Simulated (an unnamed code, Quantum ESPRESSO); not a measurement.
# ZrAl3 (Pm-3m): zone-centre phonons, part 2 of 3

Aim: the zone-centre modes of ZrAl3 (Pm-3m).

Quantum ESPRESSO 7.5; DFT LDA, scalar-relativistic, plane waves, GBRV ultrasoft pseudopotentials.

So far. Step 2 (A first look): No gap opens on this mesh, so smearing is kept; the start stands at -3.2 GPa. Step 4 (Self-consistent run for the response): The cell stands at -0.001 GPa, close enough for phonons. The relaxed cell has a = 4.037 Å (conventional setting).

## 5. Linear response at Γ

At q = 0 one unit cell holds all displacements; symmetry groups them into irreducible representations that are solved one by one. With smeared occupations no response to a homogeneous field can be asked.

Input file ph.in:

```
phonons
&inputph
   prefix = 'x'
   outdir = './tmp'
   fildyn = 'g.dyn'
   tr2_ph = 1.0d-18
   alpha_mix(1) = 0.4
   nmix_ph = 8
/
0.000000000 0.000000000 0.000000000
```

Started as:

```sh
$ OMP_NUM_THREADS=1 mpirun -n 4 ph.x -nk 4 -in ph.in > ph.out
```

The log of the run:

```text
[banners, grids, parts of the stress and lines that vanish by symmetry left out]
[banner, memory and clock lines left out]
Program PHONON v.7.5

     ./tmp/x.save/

     IMPORTANT: XC functional enforced from input :
     Exchange-correlation= PZ
                           (   1   1   0   0   0   0   0)
     Any further DFT definition will be discarded
     Please, verify this is what you really want

     G-vector sticks info

     negative rho (up, down):  5.890E-02 0.000E+00
     Reading collected, re-writing distributed wavefunctions in ./tmp/

     Number and degeneracy of irreps per q-point
       N         xq(1)         xq(2)         xq(3)   N irreps
       1   0.000000000   0.000000000   0.000000000       4
        3   3   3   3

     Calculation of q =    0.0000000   0.0000000   0.0000000

     phonons

     bravais-lattice index     =            1
     lattice parameter (alat)  =       7.6292  a.u.
     unit-cell volume          =     444.0605 (a.u.)^3
     number of atoms/cell      =            4
     number of atomic types    =            2
     kinetic-energy cut-off    =      40.0000  Ry
     charge density cut-off    =     240.0000  Ry
     convergence threshold     =      1.0E-18
     beta                      =       0.4000
     number of iterations used =            8
     Exchange-correlation= PZ
                           (   1   1   0   0   0   0   0)

     celldm(1)=    7.62923  celldm(2)=    0.00000  celldm(3)=    0.00000
     celldm(4)=    0.00000  celldm(5)=    0.00000  celldm(6)=    0.00000

     crystal axes: (cart. coord. in units of alat)
               a(1) = (  1.0000  0.0000  0.0000 )
               a(2) = (  0.0000  1.0000  0.0000 )
               a(3) = (  0.0000  0.0000  1.0000 )

     reciprocal axes: (cart. coord. in units 2 pi/alat)
               b(1) = (  1.0000  0.0000  0.0000 )
               b(2) = (  0.0000  1.0000  0.0000 )
               b(3) = (  0.0000  0.0000  1.0000 )

     Atoms inside the unit cell:

     Cartesian axes

     site n.  atom      mass           positions (alat units)
        1  Zr     91.2240   tau(    1) = (    0.00000    0.00000    0.00000  )
        2  Al     26.9815   tau(    2) = (    0.00000    0.50000    0.50000  )
        3  Al     26.9815   tau(    3) = (    0.50000    0.00000    0.50000  )
        4  Al     26.9815   tau(    4) = (    0.50000    0.50000    0.00000  )

     Computing dynamical matrix for
                    q = (   0.0000000   0.0000000   0.0000000 )

     49 Sym.Ops. (with q -> -q+G )

     G cutoff =  353.8449  (  27825 G-vectors)     FFT grid: ( 40, 40, 40)
     G cutoff =  235.8966  (  15203 G-vectors)  smooth grid: ( 32, 32, 32)

     number of k points=    35  Marzari-Vanderbilt smearing, width (Ry)=  0.0200
                       cart. coord. in units 2pi/alat
        k(    1) = (   0.0000000   0.0000000   0.0000000), wk =   0.0039062
        k(    2) = (   0.0000000   0.0000000   0.1250000), wk =   0.0234375
        k(    3) = (   0.0000000   0.0000000   0.2500000), wk =   0.0234375
        [... further k-points left out ...]

     PseudoPot. # 1 for Zr read from file:
     ./pseudo/Zr.upf
     Pseudo is Ultrasoft + core correction, Zval = 12.0
     Using radial grid of  887 points,  6 beta functions with:
                l(1) =   0
                l(2) =   0
                l(3) =   1
                l(4) =   1
                l(5) =   2
                l(6) =   2
     Q(r) pseudized with  6 coefficients,  rinner =    1.200   1.200   1.200
                                                       1.200   1.200

     PseudoPot. # 2 for Al read from file:
     ./pseudo/Al.upf
     Pseudo is Ultrasoft + core correction, Zval =  3.0
     Using radial grid of  893 points,  3 beta functions with:
                l(1) =   0
                l(2) =   1
                l(3) =   2
     Q(r) pseudized with  8 coefficients,  rinner =    0.900   0.900   0.900
                                                       0.900   0.900

     Mode symmetry, O_h (m-3m)  point group:

     Atomic displacements:
     There are    4 irreducible representations

     Representation     1      3 modes -  To be done

     Representation     2      3 modes -  To be done

     Representation     3      3 modes -  To be done

     Representation     4      3 modes -  To be done

     Alpha used in Ewald sum =   2.3000

     negative rho (up, down):  5.890E-02 0.000E+00

     Representation #   1 modes #   1   2   3

     Self-consistent Calculation
      thresh= 1.000E-02 alpha_mix =  0.400 |ddv_scf|^2 =  6.047E-08
      thresh= 2.459E-05 alpha_mix =  0.400 |ddv_scf|^2 =  1.631E-09
      thresh= 4.038E-06 alpha_mix =  0.400 |ddv_scf|^2 =  5.366E-10
      thresh= 2.317E-06 alpha_mix =  0.400 |ddv_scf|^2 =  4.045E-12
      thresh= 2.011E-07 alpha_mix =  0.400 |ddv_scf|^2 =  8.715E-14
      thresh= 2.952E-08 alpha_mix =  0.400 |ddv_scf|^2 =  3.279E-15
      thresh= 5.727E-09 alpha_mix =  0.400 |ddv_scf|^2 =  1.938E-16
      thresh= 1.392E-09 alpha_mix =  0.400 |ddv_scf|^2 =  2.603E-18
      thresh= 1.614E-10 alpha_mix =  0.400 |ddv_scf|^2 =  5.158E-20

     End of self-consistent calculation

     Convergence has been achieved

     Representation #   2 modes #   4   5   6

     Self-consistent Calculation
      thresh= 1.000E-02 alpha_mix =  0.400 |ddv_scf|^2 =  1.468E-08
      thresh= 1.212E-05 alpha_mix =  0.400 |ddv_scf|^2 =  1.500E-09
      thresh= 3.873E-06 alpha_mix =  0.400 |ddv_scf|^2 =  4.278E-10
      thresh= 2.068E-06 alpha_mix =  0.400 |ddv_scf|^2 =  2.752E-12
      thresh= 1.659E-07 alpha_mix =  0.400 |ddv_scf|^2 =  6.958E-14
[...]
End of self-consistent calculation

     Convergence has been achieved

     Representation #   3 modes #   7   8   9

     Self-consistent Calculation
[...]
End of self-consistent calculation

     Convergence has been achieved

     Representation #   4 modes #  10  11  12

     Self-consistent Calculation
[...]
thresh= 6.244E-06 alpha_mix =  0.400 |ddv_scf|^2 =  1.359E-09
      thresh= 3.687E-06 alpha_mix =  0.400 |ddv_scf|^2 =  3.066E-12
      thresh= 1.751E-07 alpha_mix =  0.400 |ddv_scf|^2 =  8.729E-14
      thresh= 2.954E-08 alpha_mix =  0.400 |ddv_scf|^2 =  3.647E-14
      thresh= 1.910E-08 alpha_mix =  0.400 |ddv_scf|^2 =  2.681E-17
      thresh= 5.178E-10 alpha_mix =  0.400 |ddv_scf|^2 =  5.917E-18
      thresh= 2.432E-10 alpha_mix =  0.400 |ddv_scf|^2 =  8.822E-21

     End of self-consistent calculation

     Convergence has been achieved

     Number of q in the star =    1
     List of q in the star:
          1   0.000000000   0.000000000   0.000000000

     Diagonalizing the dynamical matrix

     q = (    0.000000000   0.000000000   0.000000000 )

 **************************************************************************
     freq (    1) =      -0.197454 [THz] =      -6.586359 [cm-1]
     freq (    2) =      -0.197454 [THz] =      -6.586359 [cm-1]
     freq (    3) =      -0.197454 [THz] =      -6.586359 [cm-1]
     freq (    4) =       6.483049 [THz] =     216.251239 [cm-1]
     freq (    5) =       6.483049 [THz] =     216.251239 [cm-1]
     freq (    6) =       6.483049 [THz] =     216.251239 [cm-1]
     freq (    7) =       8.508946 [THz] =     283.827899 [cm-1]
     freq (    8) =       8.508946 [THz] =     283.827899 [cm-1]
     freq (    9) =       8.508946 [THz] =     283.827899 [cm-1]
     freq (   10) =      10.034253 [THz] =     334.706657 [cm-1]
     freq (   11) =      10.034253 [THz] =     334.706657 [cm-1]
     freq (   12) =      10.034253 [THz] =     334.706657 [cm-1]
 **************************************************************************

     Mode symmetry, O_h (m-3m)  point group:

     freq (   1-   3) =         -6.6  [cm-1]   --> T_1u G_15  G_4- I
     freq (   4-   6) =        216.3  [cm-1]   --> T_1u G_15  G_4- I
     freq (   7-   9) =        283.8  [cm-1]   --> T_2u G_25  G_5-
     freq (  10-  12) =        334.7  [cm-1]   --> T_1u G_15  G_4- I
```

Read from the output:

| Quantity | Value |
| --- | --- |
| largest acoustic frequency at the zone centre before the sum rule | -6.59 cm⁻¹ |
| highest optical zone-centre mode (no LO-TO term) | 334.7 cm⁻¹ |
| lowest optical zone-centre mode | 216.2 cm⁻¹ |

The acoustic modes at Γ come out as far as 6.6 cm⁻¹ from zero, where they should vanish, a small numerical error.

## 6. Modes with the sum rule

A rigid shift of the crystal must cost nothing, but grids and finite bases break this; the acoustic sum rule is imposed before the matrix is diagonalised again.

Input file dynmat.in:

```
&input
   fildyn = 'g.dyn'
   asr = 'simple'
   fileig = 'dynmat.eig'
/
```

Started as:

```sh
$ dynmat.x -in dynmat.in > dynmat.out
```

The log of the run:

```text
[banner, memory and clock lines left out]
Program DYNMAT v.7.5

     Reading Dynamical Matrix from file g.dyn
     ...Force constants read
     ...epsilon and Z* not read (not found on file)
     A direction for q was not specified:TO-LO splitting will be absent

     Polarizability (A^3 units)
     multiply by 1.000000 for Clausius-Mossotti correction
         0.000000    0.000000    0.000000
         0.000000    0.000000    0.000000
         0.000000    0.000000    0.000000

     IR activities are in (D/A)^2/amu units

# mode   [cm-1]    [THz]      IR
    1     -0.00   -0.0000    0.0000
    2     -0.00   -0.0000    0.0000
    3      0.00    0.0000    0.0000
    4    216.36    6.4864    0.0000
    5    216.36    6.4864    0.0000
    6    216.36    6.4864    0.0000
    7    283.92    8.5117    0.0000
    8    283.92    8.5117    0.0000
    9    283.92    8.5117    0.0000
   10    334.78   10.0365    0.0000
   11    334.78   10.0365    0.0000
   12    334.78   10.0365    0.0000

[end of the log left out, with the tail of the file of modes that dynmat.x writes under the same name]
```

Read from the output:

```yaml
highest_optical_zone_centre_mode_no_lo_to_term: 334.8 cm⁻¹
lowest_optical_zone_centre_mode: 216.4 cm⁻¹
```

Unit eigenvectors of the mass-weighted matrix after the sum rule; no LO-TO term. Modes at Γ, with each element's share of the kinetic energy:

| mode | frequency (cm⁻¹) | symmetry | Zr % | Al % |
| --- | --- | --- | --- | --- |
| 1 | 0.0 | acoustic | 53 | 47 |
| 2 | 0.0 | acoustic | 53 | 47 |
| 3 | 0.0 | acoustic | 53 | 47 |
| 4 | 216.4 | T1u | 28 | 72 |
| 5 | 216.4 | T1u | 28 | 72 |
| 6 | 216.4 | T1u | 28 | 72 |
| 7 | 283.9 | T2u | 0 | 100 |
| 8 | 283.9 | T2u | 0 | 100 |
| 9 | 283.9 | T2u | 0 | 100 |
| 10 | 334.8 | T1u | 19 | 81 |
| 11 | 334.8 | T1u | 19 | 81 |
| 12 | 334.8 | T1u | 19 | 81 |

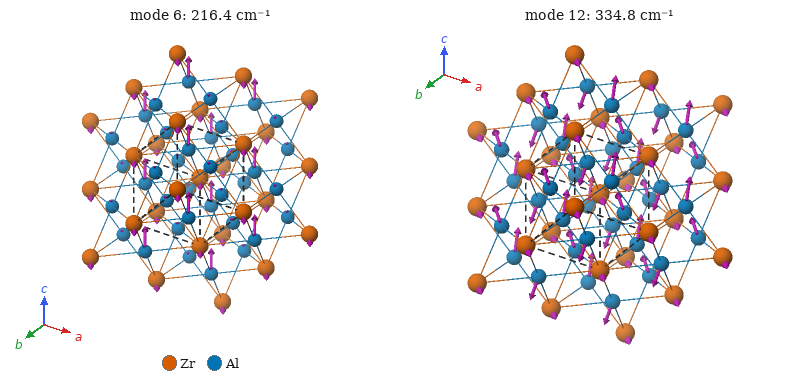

Displacement patterns of modes 6 and 12 at Γ; arrows are exaggerated. 2×2×2 cells are drawn. Some periodic images of atoms are drawn too.

The rule moves no optical mode by more than 0.2 cm⁻¹.

## 7. Sum rules set otherwise: a sum rule for molecules or wires on a crystal

This rule also removes rotations, which suits molecules and not a crystal; it is tried to see the harm.

Input file dynmat.in:

```
&input
   fildyn = 'g.dyn'
   asr = 'zero-dim'
   fileig = 'dynmat.eig'
/
```

Started as:

```sh
$ dynmat.x -in dynmat.in > dynmat.out
```

The log of the run:

```text
[banner, memory and clock lines left out]
Program DYNMAT v.7.5

     Reading Dynamical Matrix from file g.dyn
     ...Force constants read
     ...epsilon and Z* not read (not found on file)
     Acoustic Sum Rule: || Z*(ASR) - Z*(orig)|| =    0.000000E+00
     Acoustic Sum Rule: ||dyn(ASR) - dyn(orig)||=    3.456564E-01
     A direction for q was not specified:TO-LO splitting will be absent

     Polarizability (A^3 units)
     multiply by 1.000000 for Clausius-Mossotti correction
         0.000000    0.000000    0.000000
         0.000000    0.000000    0.000000
         0.000000    0.000000    0.000000

     IR activities are in (D/A)^2/amu units

# mode   [cm-1]    [THz]      IR
    1     -0.00   -0.0000    0.0000
    2     -0.00   -0.0000    0.0000
    3     -0.00   -0.0000    0.0000
    4     -0.00   -0.0000    0.0000
    5      0.00    0.0000    0.0000
    6      0.00    0.0000    0.0000
    7    216.25    6.4829    0.0000
    8    267.49    8.0192    0.0000
    9    267.49    8.0192    0.0000
   10    334.70   10.0342    0.0000
   11    351.49   10.5373    0.0000
   12    351.49   10.5373    0.0000

   )
[end of the log left out, with the tail of the file of modes that dynmat.x writes under the same name]
```

The run ended normally, but on settings that are not sound.

The fault: a sum rule for molecules or wires on a crystal; 3 optical modes are projected out to zero frequency, as if they were rotations.

For a crystal the rule has to be 'simple' or 'crystal'.

Zone-centre frequencies as printed; negative means imaginary. Modes:

| mode | frequency (cm⁻¹) |
| --- | --- |
| 1 | 0 |
| 2 | 0 |
| 3 | 0 |
| 4 | 0 |
| 5 | 0 |
| 6 | 0 |
| 7 | 216.2 |
| 8 | 267.5 |
| 9 | 267.5 |
| 10 | 334.7 |
| 11 | 351.5 |
| 12 | 351.5 |

## 8. Sum rules set otherwise (asr crystal)

The rule can be imposed in more than one way; the choices should agree where the raw error is small.

Input file dynmat.in:

```
&input
   fildyn = 'g.dyn'
   asr = 'crystal'
   fileig = 'dynmat.eig'
/
```

Started as:

```sh
$ dynmat.x -in dynmat.in > dynmat.out
```

The log of the run:

```text
[banner, memory and clock lines left out]
Program DYNMAT v.7.5

     Reading Dynamical Matrix from file g.dyn
     ...Force constants read
     ...epsilon and Z* not read (not found on file)
     Acoustic Sum Rule: || Z*(ASR) - Z*(orig)|| =    0.000000E+00
     Acoustic Sum Rule: ||dyn(ASR) - dyn(orig)||=    2.816370E-04
     A direction for q was not specified:TO-LO splitting will be absent

     Polarizability (A^3 units)
     multiply by 1.000000 for Clausius-Mossotti correction
         0.000000    0.000000    0.000000
         0.000000    0.000000    0.000000
         0.000000    0.000000    0.000000

     IR activities are in (D/A)^2/amu units

# mode   [cm-1]    [THz]      IR
    1     -0.00   -0.0000    0.0000
    2     -0.00   -0.0000    0.0000
    3      0.00    0.0000    0.0000
    4    216.25    6.4829    0.0000
    5    216.25    6.4829    0.0000
    6    216.25    6.4829    0.0000
    7    283.83    8.5089    0.0000
    8    283.83    8.5089    0.0000
    9    283.83    8.5089    0.0000
   10    334.70   10.0342    0.0000
   11    334.70   10.0342    0.0000
   12    334.70   10.0342    0.0000

   )
[end of the log left out, with the tail of the file of modes that dynmat.x writes under the same name]
```

Read from the output:

```
highest optical zone-centre mode (no LO-TO term) : 334.7 cm⁻¹
lowest optical zone-centre mode                  : 216.2 cm⁻¹
```

Zone-centre frequencies as printed; negative means imaginary. Modes:

| mode | frequency (cm⁻¹) |
| --- | --- |
| 1 | 0 |
| 2 | 0 |
| 3 | 0 |
| 4 | 216.2 |
| 5 | 216.2 |
| 6 | 216.2 |
| 7 | 283.8 |
| 8 | 283.8 |
| 9 | 283.8 |
| 10 | 334.7 |
| 11 | 334.7 |
| 12 | 334.7 |

Against the first rule no mode moves by more than 0.2 cm⁻¹.

[end of part 2 of 3]

[Host names and launcher messages were left out of these logs when they were recorded.]

[Logs are printed without paths, hosts, clocks, repeated set-up lines and the standing remarks that a program may print on its own settings, such as how far it seeks lower states.]

[Hosts, paths, dates, database ids (printed as entryN), source tags and the programs' standing remarks are cut or masked in the printed files.]
